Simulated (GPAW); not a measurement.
# TlCl: electron bands

TlCl, cubic, space group Pm3̄m (No. 221), with a = 3.834 Å. The plot shows bands calculated in GPAW with the LDA functional (a plane-wave cutoff of 450 eV). Dots are the computed points. Zero is the top of the valence band.

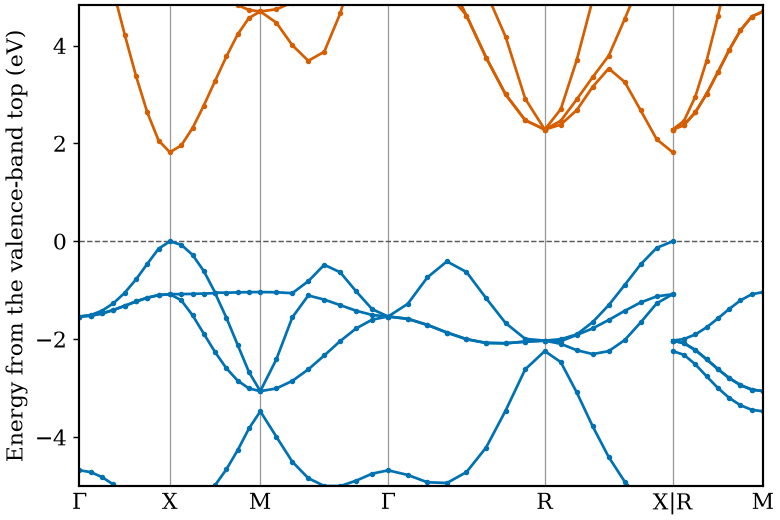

## Exercises

1. Where on the path is the highest filled state?
2. Where is the bottom of the conduction band?
3. Is the gap on this path direct, and how large is it?

## Answers

1. At X.
2. At X.
3. Direct, 1.82 eV.

Gaps from LDA tend to fall short of measured ones, often by a third or more. Spin–orbit coupling is left out; with Tl in the crystal it would split and shift some of these bands, gaps included.

Wall times in the study that this comes from, which may hold more runs than are used here (GPAW, LDA, TlCl, 2 atoms, cutoff 450 eV), all on 4 MPI ranks of Arm Neoverse V2, shared host:

| run | k-mesh | wall time |
| --- | --- | --- |
| SCF | 6×6×6 | 3.3 s |
| bands | – | 5.6 s |

Each time is that of one step. Some steps read the files of earlier runs, which need not all be listed here.
